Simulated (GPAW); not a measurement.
# The band structure of Li₂Se with and without spin–orbit coupling

Li₂Se (space group Fm3̄m, No. 225); a = 6.005 Å. Bands by PBE in GPAW; spin–orbit coupling was added to the finished states, not iterated to self-consistency. Each panel has its zero at its own valence-band top.

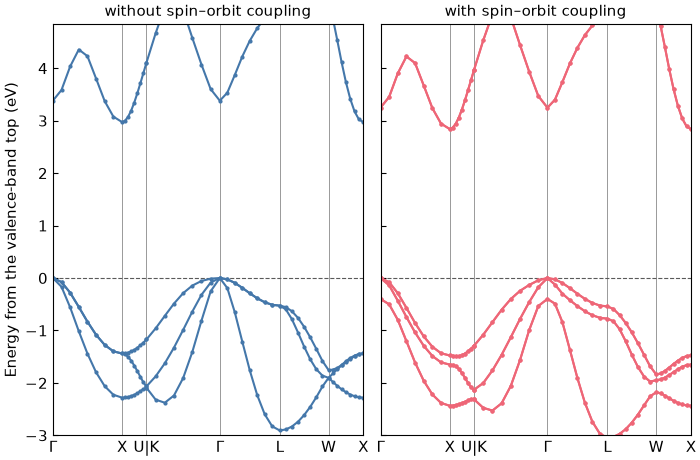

With spin–orbit coupling the gap on this path goes from 2.97 to 2.84 eV. The valence-band top, at Γ, is threefold degenerate without the coupling and splits by 0.40 eV with it.

Unless a measurement is named, the values are calculated.

Measured cost of this study's runs, whether or not they are used above (GPAW, PBE, Li2Se, 3 atoms, cutoff 600 eV), all on 4 MPI ranks of Arm Neoverse V2, shared host:

| run | k-mesh | wall time |
| --- | --- | --- |
| SCF | 8×8×8 | 4.7 s |
| bands | – | 5.3 s |

Each time is that of one step. Some steps read the files of earlier runs, which need not all be listed here.
